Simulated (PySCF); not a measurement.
## Geometry relaxation of SI (charge −1) (part 1 of 2)

The run: geometry relaxation of SI, charge −1, multiplicity 3. Method and program: UKS-revpbe/lanl2dz, optimize (PySCF 2.14.0).

Figures and captions count atoms from 1; the log counts them from 0 in places.

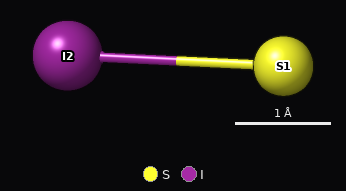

Fig. 1: The starting structure (ball-and-stick view, seen at an oblique angle; atoms are numbered from 1 in the order of the input). Bond lengths as drawn: I–S 2.40 Å.

### The input
```python
from pyscf import gto, dft
from pyscf.geomopt.geometric_solver import optimize

mol = gto.M(
    atom='S 0 0 0; I 0 0 2.395',
    basis='lanl2dz',
    ecp={'S': 'lanl2dz', 'I': 'lanl2dz'},
    charge=-1,
    spin=2,
    verbose=4,
)
mf = dft.UKS(mol, xc='revpbe')
mf.kernel()
g = mf.nuc_grad_method()
g.grid_response = True
mol_eq = optimize(g.as_scanner(), maxsteps=30)
print('optimised geometry (angstrom)')
print(mol_eq.tostring('raw'))
print('orbital energies (hartree):', [e[max(0, n-3):n+3].round(4) for e, n in zip(mf.mo_energy, mol.nelec)])
```

Hardware: 1 CPU thread, shared host.

Run as:
```bash
OMP_NUM_THREADS=1 python input.py
```

### The program's output
```
PySCF version 2.14.0

[INPUT] verbose = 4
[INPUT] num. atoms = 2
[INPUT] num. electrons = 14
[INPUT] charge = -1
[INPUT] spin (= nelec alpha-beta = 2S) = 2
[INPUT] symmetry False subgroup None
[INPUT] Mole.unit = angstrom
[INPUT] Symbol           X                Y                Z      unit          X                Y                Z       unit  Magmom
[INPUT]  1 S      0.000000000000   0.000000000000   0.000000000000 AA    0.000000000000   0.000000000000   0.000000000000 Bohr   0.0
[INPUT]  2 I      0.000000000000   0.000000000000   2.395000000000 AA    0.000000000000   0.000000000000   4.525894068333 Bohr   0.0

nuclear repulsion = 9.27993438774113
number of shells = 8
number of NR pGTOs = 24
number of NR cGTOs = 16
basis = lanl2dz
ecp = {'S': 'lanl2dz', 'I': 'lanl2dz'}

******** <class 'pyscf.dft.uks.UKS'> ********
method = UKS
initial guess = minao
damping factor = 0
level_shift factor = 0
DIIS = <class 'pyscf.scf.diis.CDIIS'>
diis_start_cycle = 1
diis_space = 8
diis_damp = 0
SCF conv_tol = 1e-09
SCF conv_tol_grad = None
SCF max_cycles = 50
direct_scf = True
direct_scf_tol = 1e-13
number electrons alpha = 8  beta = 6
XC library pyscf.dft.libxc version 7.0.0
    S. Lehtola, C. Steigemann, M. J.T. Oliveira, and M. A.L. Marques.,  SoftwareX 7, 1–5 (2018)
XC functionals = revpbe
    Y. Zhang and W. Yang.,  Phys. Rev. Lett. 80, 890 (1998)
    J. P. Perdew, K. Burke, and M. Ernzerhof.,  Phys. Rev. Lett. 77, 3865 (1996)
    J. P. Perdew, K. Burke, and M. Ernzerhof.,  Phys. Rev. Lett. 78, 1396 (1997)
radial grids:
    Treutler-Ahlrichs [JCP 102, 346 (1995); DOI:10.1063/1.469408] (M4) radial grids

becke partition: Becke, JCP 88, 2547 (1988); DOI:10.1063/1.454033
pruning grids: <function nwchem_prune>
grids dens level: 3
symmetrized grids: False
atomic radii adjust function: <function treutler_atomic_radii_adjust>
small_rho_cutoff = 0
Set gradient conv threshold to 3.16228e-05
tot grids = 40840
init E= -16.9029082632922
  alpha nocc = 8  HOMO = 0.129497919311818  LUMO = 0.514391658811671

WARN: beta  nocc = 6  HOMO 0.0255467503653084 >= LUMO 0.0255467503653088

WARN: HOMO 0.129497919311818 >= LUMO 0.0255467503653088

cycle= 1 E= -21.3260617766902  delta_E= -4.42  |g|= 0.464  |ddm|= 4.29
  alpha nocc = 8  HOMO = -0.0284669793513422  LUMO = 0.480621690947599

WARN: beta  nocc = 6  HOMO -0.0913800931519787 >= LUMO -0.0913555005430065

WARN: HOMO -0.0284669793513422 >= LUMO -0.0913555005430065

cycle= 2 E= -21.3426821833362  delta_E= -0.0166  |g|= 0.426  |ddm|= 2.17
  alpha nocc = 8  HOMO = 0.0978031697448348  LUMO = 0.506628828424858
  beta  nocc = 6  HOMO = 0.0625435980046138  LUMO = 0.0667008742676783

WARN: HOMO 0.0978031697448348 >= LUMO 0.0667008742676783

cycle= 3 E= -21.4705166256637  delta_E= -0.128  |g|= 0.182  |ddm|= 1.24
  alpha nocc = 8  HOMO = 0.0970619109472485  LUMO = 0.550207618705291
  beta  nocc = 6  HOMO = 0.0404313256098948  LUMO = 0.0454169985253373

WARN: HOMO 0.0970619109472485 >= LUMO 0.0454169985253373

cycle= 4 E= -21.5126600663322  delta_E= -0.0421  |g|= 0.0177  |ddm|= 0.374
  alpha nocc = 8  HOMO = 0.0960120306766934  LUMO = 0.5476602175886
  beta  nocc = 6  HOMO = 0.0424314000441439  LUMO = 0.0452833828628744

WARN: HOMO 0.0960120306766934 >= LUMO 0.0452833828628744

cycle= 5 E= -21.5130405869314  delta_E= -0.000381  |g|= 0.00234  |ddm|= 0.0354
  alpha nocc = 8  HOMO = 0.0959655787275721  LUMO = 0.54796932047842
  beta  nocc = 6  HOMO = 0.0421264456359619  LUMO = 0.0453444593259343

WARN: HOMO 0.0959655787275721 >= LUMO 0.0453444593259343

cycle= 6 E= -21.5130468841721  delta_E= -6.3e-06  |g|= 8.68e-05  |ddm|= 0.00445
  alpha nocc = 8  HOMO = 0.0959740508789905  LUMO = 0.547962629420269
  beta  nocc = 6  HOMO = 0.0421436279972551  LUMO = 0.0453714798204594

WARN: HOMO 0.0959740508789905 >= LUMO 0.0453714798204594

cycle= 7 E= -21.513046894703  delta_E= -1.05e-08  |g|= 3.2e-05  |ddm|= 0.000239
  alpha nocc = 8  HOMO = 0.0959712714496836  LUMO = 0.547967449997579
  beta  nocc = 6  HOMO = 0.0421382409867571  LUMO = 0.0453670111535705

WARN: HOMO 0.0959712714496836 >= LUMO 0.0453670111535705

cycle= 8 E= -21.5130468959789  delta_E= -1.28e-09  |g|= 4.82e-06  |ddm|= 7.63e-05
  alpha nocc = 8  HOMO = 0.09597161698833  LUMO = 0.547966824622113
  beta  nocc = 6  HOMO = 0.0421390666919014  LUMO = 0.0453675663449519

WARN: HOMO 0.09597161698833 >= LUMO 0.0453675663449519

cycle= 9 E= -21.5130468960109  delta_E= -3.2e-11  |g|= 4.98e-07  |ddm|= 1.79e-05
  alpha nocc = 8  HOMO = 0.0959716627648738  LUMO = 0.547966717175359
  beta  nocc = 6  HOMO = 0.0421392241102362  LUMO = 0.0453676911289316

WARN: HOMO 0.0959716627648738 >= LUMO 0.0453676911289316

Extra cycle  E= -21.5130468960125  delta_E= -1.6e-12  |g|= 8e-07  |ddm|= 1.68e-05
converged SCF energy = -21.5130468960125  <S^2> = 2.0005463  2S+1 = 3.0003642
Create scanner for <class 'pyscf.grad.uks.Gradients'>
Create scanner for <class 'pyscf.dft.uks.UKS'>
input.py

Current date and time:

#|     Arguments passed to driver run_optimizer():      |#
customengine              <pyscf.geomopt.geometric_solver.PySCFEngine object>
logIni                    [file]
maxiter                   30
----------------------------------------------------------
Custom engine selected.
Bonds will be generated from interatomic distances less than 1.20 times sum of covalent radii
6 internal coordinates being used (instead of 6 Cartesians)
Internal coordinate system (atoms numbered from 1):
Distance 1-2
Translation-X 1-2
Translation-Y 1-2
Translation-Z 1-2
Rotation-A 1-2
Rotation-B 1-2
Rotation-C 1-2
<class 'geometric.internal.Distance'> : 1
<class 'geometric.internal.TranslationX'> : 1
<class 'geometric.internal.TranslationY'> : 1
<class 'geometric.internal.TranslationZ'> : 1
<class 'geometric.internal.RotationA'> : 1
<class 'geometric.internal.RotationB'> : 1
<class 'geometric.internal.RotationC'> : 1
> ===== Optimization Info: ====
> Job type: Energy minimization
> Maximum number of optimization cycles: 30
> Initial / maximum trust radius (Angstrom): 0.100 / 0.300
> Convergence Criteria:
> Will converge when all 5 criteria are reached:
>  |Delta-E| < 1.00e-06
>  RMS-Grad  < 3.00e-04
>  Max-Grad  < 4.50e-04
>  RMS-Disp  < 1.20e-03
>  Max-Disp  < 1.80e-03
> === End Optimization Info ===

Geometry optimization cycle 1
Cartesian coordinates (Angstrom)
 Atom        New coordinates             dX        dY        dZ
   S   0.000000   0.000000   0.000000    0.000000  0.000000  0.000000
   I   0.000000   0.000000   2.395000    0.000000  0.000000  0.000000

WARN: Mole.unit (angstrom) is changed to Bohr

New geometry
   1 S      0.000000000000   0.000000000000   0.000000000000 AA    0.000000000000   0.000000000000   0.000000000000 Bohr
   2 I      0.000000000000   0.000000000000   2.395000000000 AA    0.000000000000   0.000000000000   4.525894068333 Bohr

******** <class 'pyscf.scf.hf.UKS_Scanner'> ********
method = UKS_Scanner
initial guess = minao
damping factor = 0
level_shift factor = 0
DIIS = <class 'pyscf.scf.diis.CDIIS'>
diis_start_cycle = 1
diis_space = 8
diis_damp = 0
SCF conv_tol = 1e-09
SCF conv_tol_grad = None
SCF max_cycles = 50
direct_scf = True
direct_scf_tol = 1e-13
number electrons alpha = 8  beta = 6
XC library pyscf.dft.libxc version 7.0.0
    S. Lehtola, C. Steigemann, M. J.T. Oliveira, and M. A.L. Marques.,  SoftwareX 7, 1–5 (2018)
XC functionals = revpbe
    Y. Zhang and W. Yang.,  Phys. Rev. Lett. 80, 890 (1998)
    J. P. Perdew, K. Burke, and M. Ernzerhof.,  Phys. Rev. Lett. 77, 3865 (1996)
    J. P. Perdew, K. Burke, and M. Ernzerhof.,  Phys. Rev. Lett. 78, 1396 (1997)
radial grids:
    Treutler-Ahlrichs [JCP 102, 346 (1995); DOI:10.1063/1.469408] (M4) radial grids

becke partition: Becke, JCP 88, 2547 (1988); DOI:10.1063/1.454033
pruning grids: <function nwchem_prune>
grids dens level: 3
symmetrized grids: False
atomic radii adjust function: <function treutler_atomic_radii_adjust>
small_rho_cutoff = 0
Set gradient conv threshold to 3.16228e-05
tot grids = 40840
init E= -21.5130468960125
  alpha nocc = 8  HOMO = 0.0959715626994433  LUMO = 0.547966936778792
  beta  nocc = 6  HOMO = 0.0421389280842451  LUMO = 0.0453674064878177

WARN: HOMO 0.0959715626994433 >= LUMO 0.0453674064878177

cycle= 1 E= -21.5130468960127  delta_E= -1.71e-13  |g|= 1.5e-06  |ddm|= 1.71e-05
  alpha nocc = 8  HOMO = 0.0959717838510142  LUMO = 0.547966514415545
  beta  nocc = 6  HOMO = 0.0421395404997268  LUMO = 0.045367992338171

WARN: HOMO 0.0959717838510142 >= LUMO 0.045367992338171

Extra cycle  E= -21.5130468960072  delta_E= 5.51e-12  |g|= 2.93e-06  |ddm|= 1.83e-05
converged SCF energy = -21.5130468960072  <S^2> = 2.0005463  2S+1 = 3.0003642

******** <class 'pyscf.grad.rhf.Gradients_Scanner'> for <class 'pyscf.scf.hf.UKS_Scanner'> ********
unit = Eh/Bohr
grid_response = True
--------------- UKS_Scanner gradients ---------------
         x                y                z
0 S     0.0000000000    -0.0000000000     0.1267414711
1 I    -0.0000000000     0.0000000000    -0.1267414711
----------------------------------------------
cycle 1: E = -21.513046896  dE = -21.513  norm(grad) = 0.17924
Step    0 : Gradient = 1.267e-01/1.267e-01 (rms/max) Energy = -21.5130468960
Hessian Eigenvalues: 5.00000e-02 5.00000e-02 5.00000e-02 ... 5.00000e-02 5.00000e-02 1.16778e-01

Geometry optimization cycle 2
Cartesian coordinates (Angstrom)
 Atom        New coordinates             dX        dY        dZ
   S  -0.000000   0.000000  -0.100000   -0.000000  0.000000 -0.100000
   I   0.000000  -0.000000   2.495000    0.000000 -0.000000  0.100000
New geometry
   1 S     -0.000000000000   0.000000000000  -0.100000000003 AA   -0.000000000000   0.000000000000  -0.188972612463 Bohr
   2 I      0.000000000000  -0.000000000000   2.495000000003 AA    0.000000000000  -0.000000000000   4.714866680796 Bohr

******** <class 'pyscf.scf.hf.UKS_Scanner'> ********
method = UKS_Scanner
initial guess = minao
damping factor = 0
level_shift factor = 0
DIIS = <class 'pyscf.scf.diis.CDIIS'>
diis_start_cycle = 1
diis_space = 8
diis_damp = 0
SCF conv_tol = 1e-09
SCF conv_tol_grad = None
SCF max_cycles = 50
direct_scf = True
direct_scf_tol = 1e-13
number electrons alpha = 8  beta = 6
XC library pyscf.dft.libxc version 7.0.0
    S. Lehtola, C. Steigemann, M. J.T. Oliveira, and M. A.L. Marques.,  SoftwareX 7, 1–5 (2018)
XC functionals = revpbe
    Y. Zhang and W. Yang.,  Phys. Rev. Lett. 80, 890 (1998)
    J. P. Perdew, K. Burke, and M. Ernzerhof.,  Phys. Rev. Lett. 77, 3865 (1996)
    J. P. Perdew, K. Burke, and M. Ernzerhof.,  Phys. Rev. Lett. 78, 1396 (1997)
radial grids:
    Treutler-Ahlrichs [JCP 102, 346 (1995); DOI:10.1063/1.469408] (M4) radial grids

becke partition: Becke, JCP 88, 2547 (1988); DOI:10.1063/1.454033
pruning grids: <function nwchem_prune>
grids dens level: 3
symmetrized grids: False
atomic radii adjust function: <function treutler_atomic_radii_adjust>
small_rho_cutoff = 0
Set gradient conv threshold to 3.16228e-05
tot grids = 40840
init E= -21.5174957413163
  alpha nocc = 8  HOMO = 0.117257920952549  LUMO = 0.594751748136045
  beta  nocc = 6  HOMO = 0.0915461501775017  LUMO = 0.0954135401257369

WARN: HOMO 0.117257920952549 >= LUMO 0.0954135401257369

cycle= 1 E= -21.5438999445506  delta_E= -0.0264  |g|= 0.0657  |ddm|= 0.466
  alpha nocc = 8  HOMO = 0.0499645636832318  LUMO = 0.552641805954208
  beta  nocc = 6  HOMO = 0.0102496619253522  LUMO = 0.014728064342833

WARN: HOMO 0.0499645636832318 >= LUMO 0.014728064342833

cycle= 2 E= -21.5305745626008  delta_E= 0.0133  |g|= 0.124  |ddm|= 0.319
  alpha nocc = 8  HOMO = 0.0605179223506277  LUMO = 0.547272880885027
  beta  nocc = 6  HOMO = 0.0313581647459056  LUMO = 0.0360546247718486

WARN: HOMO 0.0605179223506277 >= LUMO 0.0360546247718486

cycle= 3 E= -21.5471318752311  delta_E= -0.0166  |g|= 0.0269  |ddm|= 0.239
  alpha nocc = 8  HOMO = 0.0651345015332009  LUMO = 0.55394445705851
  beta  nocc = 6  HOMO = 0.0329134610602398  LUMO = 0.0377602000387573

WARN: HOMO 0.0651345015332009 >= LUMO 0.0377602000387573

cycle= 4 E= -21.5481286140725  delta_E= -0.000997  |g|= 0.000345  |ddm|= 0.0543
  alpha nocc = 8  HOMO = 0.0651050668226447  LUMO = 0.55390443892757
  beta  nocc = 6  HOMO = 0.0328851720818228  LUMO = 0.037730715292112

WARN: HOMO 0.0651050668226447 >= LUMO 0.037730715292112

cycle= 5 E= -21.5481287676782  delta_E= -1.54e-07  |g|= 9.3e-05  |ddm|= 0.00108
  alpha nocc = 8  HOMO = 0.0651218763949066  LUMO = 0.553897032044458
  beta  nocc = 6  HOMO = 0.0329117020209466  LUMO = 0.0377674468713365

WARN: HOMO 0.0651218763949066 >= LUMO 0.0377674468713365

cycle= 6 E= -21.5481287810791  delta_E= -1.34e-08  |g|= 2.66e-05  |ddm|= 0.000272
  alpha nocc = 8  HOMO = 0.0651200666048091  LUMO = 0.553900284698718
  beta  nocc = 6  HOMO = 0.0329078097289216  LUMO = 0.0377655168678565

WARN: HOMO 0.0651200666048091 >= LUMO 0.0377655168678565

cycle= 7 E= -21.5481287820183  delta_E= -9.39e-10  |g|= 2.95e-06  |ddm|= 5.01e-05
  alpha nocc = 8  HOMO = 0.0651196093538349  LUMO = 0.553901103154786
  beta  nocc = 6  HOMO = 0.0329064522576343  LUMO = 0.0377642960616273

WARN: HOMO 0.0651196093538349 >= LUMO 0.0377642960616273

Extra cycle  E= -21.5481287819787  delta_E= 3.96e-11  |g|= 6.53e-06  |ddm|= 2.35e-05
converged SCF energy = -21.5481287819787  <S^2> = 2.0005397  2S+1 = 3.0003598

******** <class 'pyscf.grad.rhf.Gradients_Scanner'> for <class 'pyscf.scf.hf.UKS_Scanner'> ********
unit = Eh/Bohr
grid_response = True
--------------- UKS_Scanner gradients ---------------
         x                y                z
0 S    -0.0000000000     0.0000000000     0.0645283224
1 I     0.0000000000    -0.0000000000    -0.0645283224
----------------------------------------------
cycle 2: E = -21.548128782  dE = -0.0350819  norm(grad) = 0.0912568
Step    1 : Displace = 1.000e-01/1.000e-01 (rms/max) Trust = 1.000e-01 (=) Grad = 6.453e-02/6.453e-02 (rms/max) E (change) = -21.5481287820 (-3.508e-02) Quality = 0.887
Hessian Eigenvalues: 5.00000e-02 5.00000e-02 5.00000e-02 ... 5.00000e-02 5.00000e-02 1.64609e-01

Geometry optimization cycle 3
Cartesian coordinates (Angstrom)
 Atom        New coordinates             dX        dY        dZ
   S  -0.000000   0.000000  -0.203721   -0.000000  0.000000 -0.103721
   I   0.000000  -0.000000   2.598721    0.000000 -0.000000  0.103721
New geometry
   1 S     -0.000000000000   0.000000000000  -0.203721357706 AA   -0.000000000000   0.000000000000  -0.384977571789 Bohr
   2 I      0.000000000000  -0.000000000000   2.598721357706 AA    0.000000000000  -0.000000000000   4.910871640122 Bohr

******** <class 'pyscf.scf.hf.UKS_Scanner'> ********
method = UKS_Scanner
initial guess = minao
damping factor = 0
level_shift factor = 0
DIIS = <class 'pyscf.scf.diis.CDIIS'>
diis_start_cycle = 1
diis_space = 8
diis_damp = 0
SCF conv_tol = 1e-09
SCF conv_tol_grad = None
SCF max_cycles = 50
direct_scf = True
direct_scf_tol = 1e-13
number electrons alpha = 8  beta = 6
XC library pyscf.dft.libxc version 7.0.0
    S. Lehtola, C. Steigemann, M. J.T. Oliveira, and M. A.L. Marques.,  SoftwareX 7, 1–5 (2018)
XC functionals = revpbe
    Y. Zhang and W. Yang.,  Phys. Rev. Lett. 80, 890 (1998)
    J. P. Perdew, K. Burke, and M. Ernzerhof.,  Phys. Rev. Lett. 77, 3865 (1996)
    J. P. Perdew, K. Burke, and M. Ernzerhof.,  Phys. Rev. Lett. 78, 1396 (1997)
radial grids:
    Treutler-Ahlrichs [JCP 102, 346 (1995); DOI:10.1063/1.469408] (M4) radial grids

becke partition: Becke, JCP 88, 2547 (1988); DOI:10.1063/1.454033
pruning grids: <function nwchem_prune>
grids dens level: 3
symmetrized grids: False
atomic radii adjust function: <function treutler_atomic_radii_adjust>
small_rho_cutoff = 0
Set gradient conv threshold to 3.16228e-05
tot grids = 40840
init E= -21.5483749267797
  alpha nocc = 8  HOMO = 0.0716168132001458  LUMO = 0.582994687495904
  beta  nocc = 6  HOMO = 0.0624224394277705  LUMO = 0.0679908658376015

WARN: HOMO 0.0716168132001458 >= LUMO 0.0679908658376015

cycle= 1 E= -21.5629975981195  delta_E= -0.0146  |g|= 0.0481  |ddm|= 0.304
  alpha nocc = 8  HOMO = 0.0305545726815511  LUMO = 0.56274118254475
  beta  nocc = 6  HOMO = 0.00662766842522322  LUMO = 0.0119795537679441

WARN: HOMO 0.0305545726815511 >= LUMO 0.0119795537679441

cycle= 2 E= -21.5439540916794  delta_E= 0.019  |g|= 0.132  |ddm|= 0.297
  alpha nocc = 8  HOMO = 0.0351564689263507  LUMO = 0.554403956062179
  beta  nocc = 6  HOMO = 0.0218788147152786  LUMO = 0.0281136291427179

WARN: HOMO 0.0351564689263507 >= LUMO 0.0281136291427179

cycle= 3 E= -21.5651764586261  delta_E= -0.0212  |g|= 0.0158  |ddm|= 0.245
  alpha nocc = 8  HOMO = 0.0390596699755789  LUMO = 0.559356198025264
  beta  nocc = 6  HOMO = 0.0237658629000435  LUMO = 0.0300752494568494

WARN: HOMO 0.0390596699755789 >= LUMO 0.0300752494568494

cycle= 4 E= -21.5655325078498  delta_E= -0.000356  |g|= 0.000903  |ddm|= 0.0347
  alpha nocc = 8  HOMO = 0.0389560528069368  LUMO = 0.559158105125352
  beta  nocc = 6  HOMO = 0.0237438233234521  LUMO = 0.0300874254284065

WARN: HOMO 0.0389560528069368 >= LUMO 0.0300874254284065

cycle= 5 E= -21.5655335642208  delta_E= -1.06e-06  |g|= 0.000127  |ddm|= 0.00174
  alpha nocc = 8  HOMO = 0.0389748785002815  LUMO = 0.559145889169418
  beta  nocc = 6  HOMO = 0.0237787519443181  LUMO = 0.0301350192276272

WARN: HOMO 0.0389748785002815 >= LUMO 0.0301350192276272

cycle= 6 E= -21.5655335890809  delta_E= -2.49e-08  |g|= 3.08e-05  |ddm|= 0.000359
  alpha nocc = 8  HOMO = 0.0389729411414768  LUMO = 0.559148875858714
  beta  nocc = 6  HOMO = 0.0237738694026212  LUMO = 0.0301320229196835

WARN: HOMO 0.0389729411414768 >= LUMO 0.0301320229196835

cycle= 7 E= -21.5655335904307  delta_E= -1.35e-09  |g|= 3.08e-06  |ddm|= 5.67e-05
  alpha nocc = 8  HOMO = 0.0389728273436076  LUMO = 0.559149293879273
  beta  nocc = 6  HOMO = 0.0237734027431726  LUMO = 0.0301317035090127

WARN: HOMO 0.0389728273436076 >= LUMO 0.0301317035090127

cycle= 8 E= -21.5655335904493  delta_E= -1.86e-11  |g|= 4.69e-07  |ddm|= 1.96e-05
  alpha nocc = 8  HOMO = 0.0389728490950154  LUMO = 0.559149223597701
  beta  nocc = 6  HOMO = 0.0237735012793374  LUMO = 0.0301317835145085

WARN: HOMO 0.0389728490950154 >= LUMO 0.0301317835145085

Extra cycle  E= -21.5655335904549  delta_E= -5.62e-12  |g|= 6.24e-07  |ddm|= 1.88e-05
converged SCF energy = -21.5655335904549  <S^2> = 2.0005514  2S+1 = 3.0003676

******** <class 'pyscf.grad.rhf.Gradients_Scanner'> for <class 'pyscf.scf.hf.UKS_Scanner'> ********
unit = Eh/Bohr
grid_response = True
--------------- UKS_Scanner gradients ---------------
         x                y                z
0 S     0.0000000000    -0.0000000000     0.0279274809
1 I    -0.0000000000     0.0000000000    -0.0279274809
----------------------------------------------
cycle 3: E = -21.5655335905  dE = -0.0174048  norm(grad) = 0.0394954
Step    2 : Displace = 1.037e-01/1.037e-01 (rms/max) Trust = 1.414e-01 (+) Grad = 2.793e-02/2.793e-02 (rms/max) E (change) = -21.5655335905 (-1.740e-02) Quality = 1.376
Hessian Eigenvalues: 5.00000e-02 5.00000e-02 5.00000e-02 ... 5.00000e-02 5.00000e-02 9.33671e-02
```

The PySCF run behind this (2 atoms in its input) took 7.4 s (wall time) on one thread of Arm Neoverse V1. The machine was shared, so the time is rough.
